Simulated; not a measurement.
# A breaking trace: 2-atom Au bridge, between Au (111) faces with pyramids

When does the contact break, and what does it conduct before?

The experiment to be reproduced. Chains of single gold atoms pulled in an STM with a force sensor at low temperature conduct close to 1 G0 and break at 1.5 ± 0.3 nN (Rubio-Bollinger et al., Phys. Rev. Lett. (2001), arXiv:cond-mat/0105277).

Method: DFT PBE, plane waves, PAW; relaxation of a junction, electrodes held but for their tips, in the first sound run; inputs show where later runs differ.

**1. Set-up**

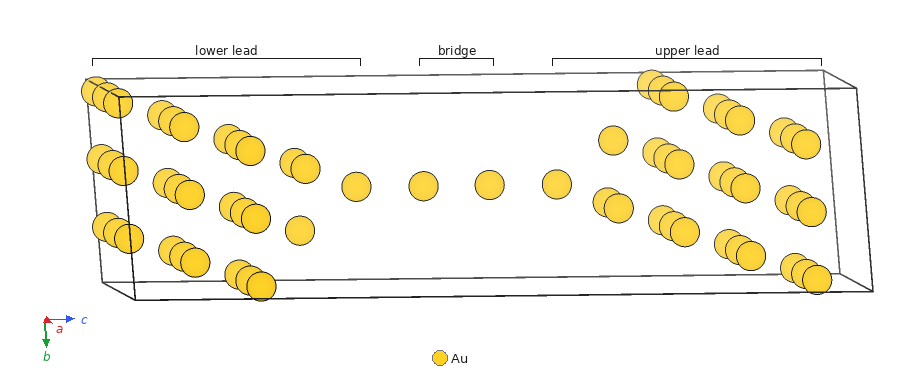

The starting structure, seen from the side, with the c axis across the page (gold yellow).

The cell holds 64 atoms: 64 Au. Cell: a = 8.825 Å, b = 8.825 Å, c = 29.222 Å, α = 90.0°, β = 90.0°, γ = 60.0°. Electrodes: Au (111) 3x3 face with a four-atom pyramid; the apex atoms were set 7.942 Å apart. Regions: lower lead, 31 atoms (31 Au); bridge, 2 atoms (2 Au); upper lead, 31 atoms (31 Au). The structure is stacked along c, and the current runs across the ab planes.

**2. Relaxing the junction, displacement 0 Å**

The bridge and the electrodes' tips relax, while 54 atoms stay at the lead's spacing, so that the ends still repeat as a lead.

The input, input.yaml:

```yaml
crystal:
  lattice:
    - [8.8246926292, 0.0, 0.0]
    - [4.4123463146, 7.6424079975, 0.0]
    - [0.0, 0.0, 29.221968648]
  atoms:
    - { symbol: Au, position: [0.722222222, 0.722222222, 0.0] }
    - { symbol: Au, position: [0.722222222, 0.055555556, 0.0] }
    - { symbol: Au, position: [0.722222222, 0.388888889, 0.0] }
    - { symbol: Au, position: [0.055555556, 0.722222222, 0.0] }
    - { symbol: Au, position: [0.055555556, 0.055555556, 0.0] }
    - { symbol: Au, position: [0.055555556, 0.388888889, 0.0] }
    - { symbol: Au, position: [0.388888889, 0.722222222, 0.0] }
    - { symbol: Au, position: [0.388888889, 0.055555556, 0.0] }
    - { symbol: Au, position: [0.388888889, 0.388888889, 0.0] }
    - { symbol: Au, position: [0.833333333, 0.833333333, 0.082190805] }
    - { symbol: Au, position: [0.833333333, 0.166666667, 0.082190805] }
    - { symbol: Au, position: [0.833333333, 0.5, 0.082190805] }
    - { symbol: Au, position: [0.166666667, 0.833333333, 0.082190805] }
    - { symbol: Au, position: [0.166666667, 0.166666667, 0.082190805] }
    - { symbol: Au, position: [0.166666667, 0.5, 0.082190805] }
    - { symbol: Au, position: [0.5, 0.833333333, 0.082190805] }
    - { symbol: Au, position: [0.5, 0.166666667, 0.082190805] }
    - { symbol: Au, position: [0.5, 0.5, 0.082190805] }
    - { symbol: Au, position: [0.944444444, 0.944444444, 0.16438161] }
    - { symbol: Au, position: [0.944444444, 0.277777778, 0.16438161] }
    - { symbol: Au, position: [0.944444444, 0.611111111, 0.16438161] }
    - { symbol: Au, position: [0.277777778, 0.944444444, 0.16438161] }
    - { symbol: Au, position: [0.277777778, 0.277777778, 0.16438161] }
    - { symbol: Au, position: [0.277777778, 0.611111111, 0.16438161] }
    - { symbol: Au, position: [0.611111111, 0.944444444, 0.16438161] }
    - { symbol: Au, position: [0.611111111, 0.277777778, 0.16438161] }
    - { symbol: Au, position: [0.611111111, 0.611111111, 0.16438161] }
    - { symbol: Au, position: [0.388888889, 0.388888889, 0.246572414] }
    - { symbol: Au, position: [0.722222222, 0.388888889, 0.246572414] }
    - { symbol: Au, position: [0.388888889, 0.722222222, 0.246572414] }
    - { symbol: Au, position: [0.5, 0.5, 0.323009863] }
    - { symbol: Au, position: [0.511331839, 0.5, 0.413606353] }
    - { symbol: Au, position: [0.488668161, 0.5, 0.504202843] }
    - { symbol: Au, position: [0.5, 0.5, 0.594799333] }
    - { symbol: Au, position: [0.611111111, 0.611111111, 0.671236781] }
    - { symbol: Au, position: [0.277777778, 0.611111111, 0.671236781] }
    - { symbol: Au, position: [0.611111111, 0.277777778, 0.671236781] }
    - { symbol: Au, position: [0.388888889, 0.388888889, 0.753427586] }
    - { symbol: Au, position: [0.388888889, 0.722222222, 0.753427586] }
    - { symbol: Au, position: [0.388888889, 0.055555556, 0.753427586] }
    - { symbol: Au, position: [0.722222222, 0.388888889, 0.753427586] }
    - { symbol: Au, position: [0.722222222, 0.722222222, 0.753427586] }
    - { symbol: Au, position: [0.722222222, 0.055555556, 0.753427586] }
    - { symbol: Au, position: [0.055555556, 0.388888889, 0.753427586] }
    - { symbol: Au, position: [0.055555556, 0.722222222, 0.753427586] }
    - { symbol: Au, position: [0.055555556, 0.055555556, 0.753427586] }
    - { symbol: Au, position: [0.5, 0.5, 0.83561839] }
    - { symbol: Au, position: [0.5, 0.833333333, 0.83561839] }
    - { symbol: Au, position: [0.5, 0.166666667, 0.83561839] }
    - { symbol: Au, position: [0.833333333, 0.5, 0.83561839] }
    - { symbol: Au, position: [0.833333333, 0.833333333, 0.83561839] }
    - { symbol: Au, position: [0.833333333, 0.166666667, 0.83561839] }
    - { symbol: Au, position: [0.166666667, 0.5, 0.83561839] }
    - { symbol: Au, position: [0.166666667, 0.833333333, 0.83561839] }
    - { symbol: Au, position: [0.166666667, 0.166666667, 0.83561839] }
    - { symbol: Au, position: [0.611111111, 0.611111111, 0.917809195] }
    - { symbol: Au, position: [0.611111111, 0.944444444, 0.917809195] }
    - { symbol: Au, position: [0.611111111, 0.277777778, 0.917809195] }
    - { symbol: Au, position: [0.944444444, 0.611111111, 0.917809195] }
    - { symbol: Au, position: [0.944444444, 0.944444444, 0.917809195] }
    - { symbol: Au, position: [0.944444444, 0.277777778, 0.917809195] }
    - { symbol: Au, position: [0.277777778, 0.611111111, 0.917809195] }
    - { symbol: Au, position: [0.277777778, 0.944444444, 0.917809195] }
    - { symbol: Au, position: [0.277777778, 0.277777778, 0.917809195] }
kpoints:
  mp_grid: { grid: [2, 2, 1] }
scf:
  occupations: { method: fermi_dirac, width: 0.1 }
hamiltonian:
  xc: pbe
relax:
  constraints:
    - { sites: [0, 1, 2, 3, 4, 5, 6, 7, 8, 9, 10, 11, 12, 13, 14, 15, 16, 17, 18, 19, 20, 21, 22, 23, 24, 25, 26, 37, 38, 39, 40, 41, 42, 43, 44, 45, 46, 47, 48, 49, 50, 51, 52, 53, 54, 55, 56, 57, 58, 59, 60, 61, 62, 63] }
  f_tol: 0.05
  max_steps: 45
```

Started as:

```console
$ dft run input.yaml --threads 16 --pin off --max-ram 61440MiB --backend cuda --events-out ev --progress --plain --runs-dir out --max-vram 78GiB
```

Numbers of over 12 decimals in the logs are rounded to 6 here.

What it wrote:

```text
Engine: dft, aarch64-unknown-linux-gnu
Pseudopotentials: kind: paw
Pseudopotential: Au, paw, valence charge 19, recommended cutoff 420 eV (normal), Au.paw
Functional definition: PBE
  parameter kappa = 0.804
  parameter beta = 0.066725
  exchange = pbe_x(kappa = kappa, mu = beta*pi^2/3)
  correlation = pbe_c(beta = beta)
[...]
Crystal: 64 atoms, lattice volume = 1970.785 Å³
Basis set: ecut = 420 eV, 38479 PW (Γ), exchange–correlation on 120×120×400 points (8 copies of the dense FFT grid, shifted against one another)
Bands: 730, of which v1, the nominal top of the filled ones, is band 608 counted from 1 (607 counted from 0)
Symmetry: 2 space group operations
Space group: P-1 (ITA 2), of the structure as read, at distance tolerance 1.3e-4 Å
k-points: 4
Non-local potential: Au, projectors of the file, l = 0: 3, l = 1: 2, l = 2: 2, l = 3: 1
PAW form: soft (Blöchl's): semilocal exchange-correlation on the pseudo side does not see the compensation charge
PAW one-centre angular grid: Au, 590 points (default); XC on 64 Gauss nodes
Initial density: superposition of atomic densities (neutral atoms: chi_scale 0, normalization atom), corrected by the library's trained network
Initial wavefunctions: pseudopotential atomic-orbital guess
[...]
Functional: x = pbe(κ = 0.804, μ = 0.219515), c = pbe(β = 0.066725)
SCF iter   1: F=—  HF=-841543.660855 eV  |F-HF|=—  |Δ(HF+E_count)|=         —  Δρ=4.76e-3  dr2=1.66e1  ethr=1.77e-3  ⟨swp⟩=6.0  Hψ=11117  notcnv=0  defer=219
preconditioner: auto → LDOS  [metal: Δε(μ)=0.009 eV  Ē_g=8.799 eV  σ=0.100 eV  W_gap=0.02  n_scr=538 (ndim 8)  ℏωp=22.2 eV  f_vac=0.370  D(μ)=36.69/eV (n_scr^D=214)  β→1.0]
SCF iter   2: F=—  HF=-841543.137493 eV  |F-HF|=—  |Δ(HF+E_count)|=   5.23e-1  Δρ=4.01e-3  dr2=8.98e-1  ethr=1.37e-3  ⟨swp⟩=2.0  Hψ=3416  notcnv=0  defer=345
[...]
SCF iter   7: F=-841543.063383 eV  HF=-841543.063398 eV  |F-HF|=1.48e-5  |Δ(HF+E_count)|=   5.45e-6  Δρ=1.70e-5  dr2=1.84e-5  ethr=5.14e-9  ⟨swp⟩=3.0  Hψ=9810  notcnv=0
SCF 1 converged in 7 iterations: F = -841543.063383 eV  dr2 = 1.84e-5
  greatest PAW one-centre occupation: 1.000 electrons in one spin orbital (limit 2), on the Au atom at site 44 (counted from 0), in its partial waves of l = 0
relax step   1: F+E_penalty+E_count = -841543.06338311 eV  Δ(F+E_penalty+E_count) = +0.000e0 eV  max|allowed force component| = 5.749e-1 eV/Å  Δτ_max = 0.0000 Å  (7 SCF iters, dr2 threshold 6.25e-5 eV, accepted)
[...]
iter 1 solved again at ethr=6.52e-5 eV; its pass at ethr=3.10e-3 eV (dr2=7.92e-1 eV) is discarded
SCF iter   1: F=—  HF=-841543.388887 eV  |F-HF|=—  |Δ(HF+E_count)|=         —  Δρ=4.52e-3  dr2=6.03e-1  ethr=6.52e-5  ⟨swp⟩=2.0  Hψ=10812  notcnv=0  defer=342
preconditioner: auto → LDOS  [metal: Δε(μ)=0.050 eV  Ē_g=8.970 eV  σ=0.100 eV  W_gap=0.12  n_scr=538 (ndim 8)  ℏωp=22.2 eV  f_vac=0.375  D(μ)=29.67/eV (n_scr^D=140)  β→1.0]
SCF iter   2: F=—  HF=-841543.383201 eV  |F-HF|=—  |Δ(HF+E_count)|=   5.69e-3  Δρ=3.14e-3  dr2=3.61e-1  ethr=4.96e-5  ⟨swp⟩=2.2  Hψ=4929  notcnv=0  defer=342
[...]
SCF iter   6: F=-841543.309551 eV  HF=-841543.309559 eV  |F-HF|=7.88e-6  |Δ(HF+E_count)|=   6.13e-6  Δρ=1.55e-5  dr2=1.20e-5  ethr=1.70e-9  ⟨swp⟩=4.2  Hψ=9255  notcnv=0
SCF 2 converged in 6 iterations: F = -841543.309551 eV  dr2 = 1.20e-5
relax step   2: F+E_penalty+E_count = -841543.30955084 eV  Δ(F+E_penalty+E_count) = -2.462e-1 eV  max|allowed force component| = 3.686e-1 eV/Å  Δτ_max = 0.1950 Å  (6 SCF iters, dr2 threshold 2.07e-5 eV, accepted)
[...]
SCF iter   1: F=—  HF=-841543.385646 eV  |F-HF|=—  |Δ(HF+E_count)|=         —  Δρ=1.43e-3  dr2=6.18e-2  ethr=4.97e-5  ⟨swp⟩=5.0  Hψ=7257  notcnv=0  defer=333
[...]
SCF iter   6: F=-841543.388738 eV  HF=-841543.388739 eV  |F-HF|=1.77e-6  |Δ(HF+E_count)|=   4.14e-7  Δρ=5.84e-6  dr2=2.21e-6  ethr=6.99e-10  ⟨swp⟩=4.0  Hψ=8954  notcnv=0
SCF 3 converged in 6 iterations: F = -841543.388738 eV  dr2 = 2.21e-6
relax step   3: F+E_penalty+E_count = -841543.38873762 eV  Δ(F+E_penalty+E_count) = -7.919e-2 eV  max|allowed force component| = 5.220e-2 eV/Å  Δτ_max = 0.0655 Å  (6 SCF iters, dr2 threshold 8.49e-6 eV, accepted)
[...]
SCF 4 converged in 6 iterations: F = -841543.390872 eV  dr2 = 2.15e-8
relax step   4: F+E_penalty+E_count = -841543.39087216 eV  Δ(F+E_penalty+E_count) = -2.135e-3 eV  max|allowed force component| = 7.962e-3 eV/Å  Δτ_max = 0.0257 Å  (6 SCF iters, accepted)
SCF converged after 6 iterations
[...]
- { symbol: Au, position: [0.055556, 0.388889, 1.7187500294529865e-10] }
    - { symbol: Au, position: [0.388888889, 0.722222222, 1.7187500294529865e-10] }
    - { symbol: Au, position: [0.388888889, 0.055556, 1.7187500294529865e-10] }
    - { symbol: Au, position: [0.388889, 0.388889, 1.7187500294529865e-10] }
    - { symbol: Au, position: [0.833333, 0.833333, 0.082191] }
    - { symbol: Au, position: [0.833333, 0.166667, 0.082191] }
    - { symbol: Au, position: [0.833333, 0.500000, 0.082191] }
    - { symbol: Au, position: [0.166667, 0.833333, 0.082191] }
    - { symbol: Au, position: [0.166666667, 0.166667, 0.082191] }
    - { symbol: Au, position: [0.166667, 0.500000, 0.082191] }
    - { symbol: Au, position: [0.500000, 0.833333, 0.082191] }
    - { symbol: Au, position: [0.500000, 0.166667, 0.082191] }
    - { symbol: Au, position: [0.5, 0.500000, 0.082191] }
    - { symbol: Au, position: [0.944444, 0.944444, 0.164382] }
    - { symbol: Au, position: [0.944444, 0.277777778, 0.164382] }
    - { symbol: Au, position: [0.944444, 0.611111111, 0.164382] }
    - { symbol: Au, position: [0.277778, 0.944444, 0.164382] }
    - { symbol: Au, position: [0.277778, 0.277777778, 0.164382] }
    - { symbol: Au, position: [0.277778, 0.611111111, 0.164382] }
    - { symbol: Au, position: [0.611111, 0.944444, 0.164382] }
    - { symbol: Au, position: [0.611111111, 0.277777778, 0.164382] }
    - { symbol: Au, position: [0.611111, 0.611111111, 0.164382] }
    - { symbol: Au, position: [0.390631, 0.390594, 0.241842] }
    - { symbol: Au, position: [0.718611, 0.390685, 0.241891] }
    - { symbol: Au, position: [0.390640, 0.718733, 0.241863] }
    - { symbol: Au, position: [0.500306, 0.500092, 0.318979] }
    - { symbol: Au, position: [0.510776, 0.499269, 0.411761] }
    - { symbol: Au, position: [0.489224, 0.500731, 0.506048] }
    - { symbol: Au, position: [0.499694, 0.499908, 0.598831] }
    - { symbol: Au, position: [0.609369, 0.609406, 0.675967] }
    - { symbol: Au, position: [0.281389, 0.609315, 0.675918] }
    - { symbol: Au, position: [0.609360, 0.281267, 0.675946] }
    - { symbol: Au, position: [0.388889, 0.388889, 0.753428] }
    - { symbol: Au, position: [0.388888889, 0.722222222, 0.753428] }
    - { symbol: Au, position: [0.388888889, 0.055556, 0.753428] }
    - { symbol: Au, position: [0.722222, 0.388889, 0.753428] }
    - { symbol: Au, position: [0.722222, 0.722222222, 0.753428] }
    - { symbol: Au, position: [0.722222, 0.055556, 0.753428] }
    - { symbol: Au, position: [0.055556, 0.388889, 0.753428] }
    - { symbol: Au, position: [0.055556, 0.722222222, 0.753428] }
[...]
- { symbol: Au, position: [0.166667, 0.500000, 0.835618] }
    - { symbol: Au, position: [0.166667, 0.833333, 0.835618] }
    - { symbol: Au, position: [0.166666667, 0.166667, 0.835618] }
    - { symbol: Au, position: [0.611111, 0.611111111, 0.917809] }
    - { symbol: Au, position: [0.611111, 0.944444, 0.917809] }
    - { symbol: Au, position: [0.611111111, 0.277777778, 0.917809] }
    - { symbol: Au, position: [0.944444, 0.611111111, 0.917809] }
    - { symbol: Au, position: [0.944444, 0.944444, 0.917809] }
    - { symbol: Au, position: [0.944444, 0.277777778, 0.917809] }
    - { symbol: Au, position: [0.277778, 0.611111111, 0.917809] }
    - { symbol: Au, position: [0.277778, 0.944444, 0.917809] }
    - { symbol: Au, position: [0.277778, 0.277777778, 0.917809] }
```

The job ended after 7.1 s (1 × NVIDIA GB200 with 16 threads of Arm Neoverse V2, shared host; peak memory 1.6 GiB).

Step by step:

```
step  energy less that of the first step (eV)  largest force component (eV/Å)
   1                                   0.0000                          0.5749
   2                                  -0.2462                          0.3686
   3                                  -0.3254                          0.0522
   4                                  -0.3275                          0.0080
```

Forces are held to the 2 operations that the run works with; a distortion that breaks them can't arise in this run.

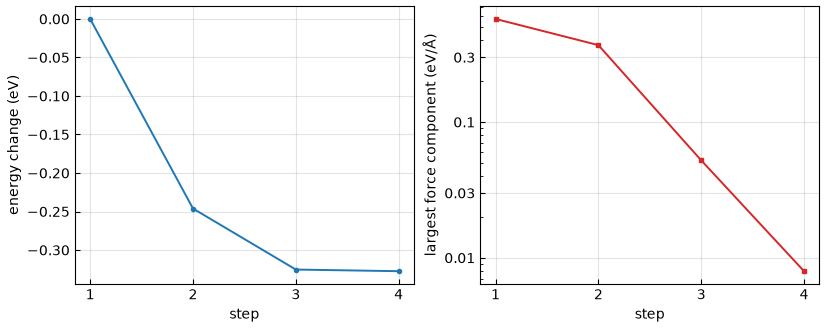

Energy and largest force along the relaxation.

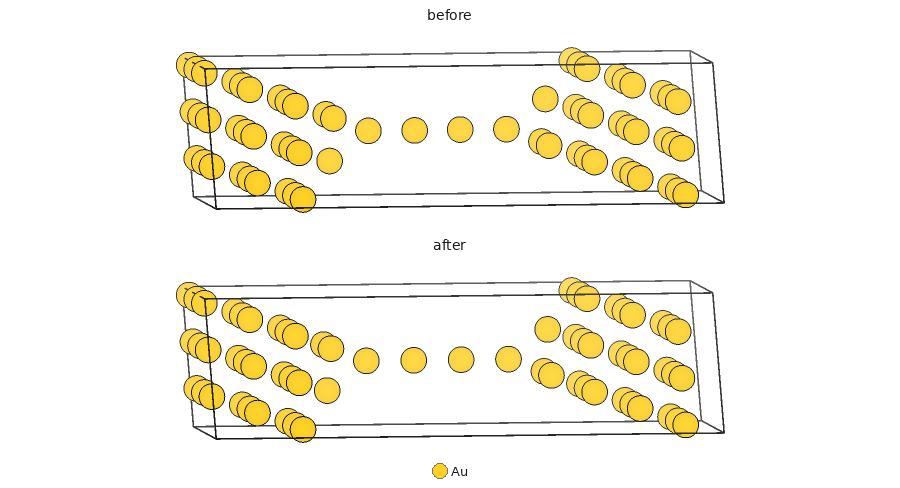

Before and after, at one scale.

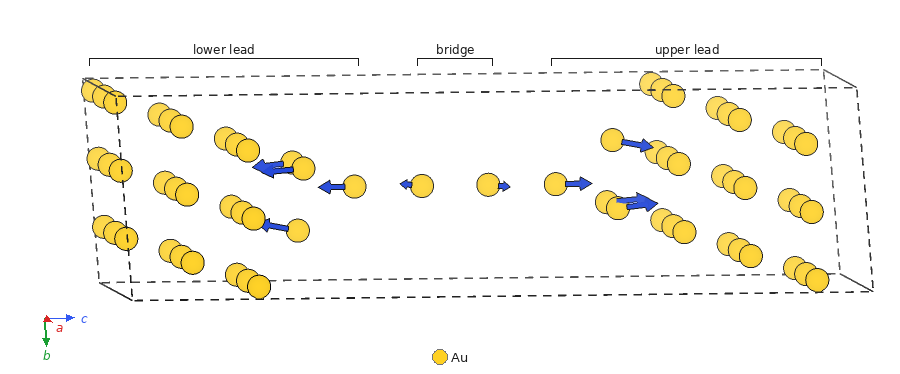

Displacements in the relaxation, exaggerated; the longest in the cell stands for 0.14 Å.

The atoms that moved most (Å):

```
atom      dx      dy      dz  length
Au35  -0.023  -0.013   0.138   0.141
Au28   0.023   0.013  -0.138   0.141
Au37   0.000   0.027   0.138   0.140
Au30   0.000  -0.027  -0.138   0.140
Au36   0.024  -0.014   0.137   0.140
Au29  -0.024   0.014  -0.137   0.140
Au31   0.003   0.001  -0.118   0.118
Au34  -0.003  -0.001   0.118   0.118
```

This step gave:

```
energy at zero smearing : -841542.8967 eV
```

The largest force component on a free atom ends at 0.008 eV/Å, under the limit of 0.05. The apex atoms end 8.18 Å apart, and their nearest bridge atoms lie at 2.71 Å (Au–Au) and 2.71 Å (Au–Au).

(Continued in part 2 of 9.)

[Logs are printed without paths, hosts, clocks, repeated set-up lines and the standing remarks that a program may print on its own settings, such as how far it seeks lower states.]

[Hosts, paths, dates, database ids (printed as entryN), source tags and the programs' standing remarks are cut or masked in the printed files.]
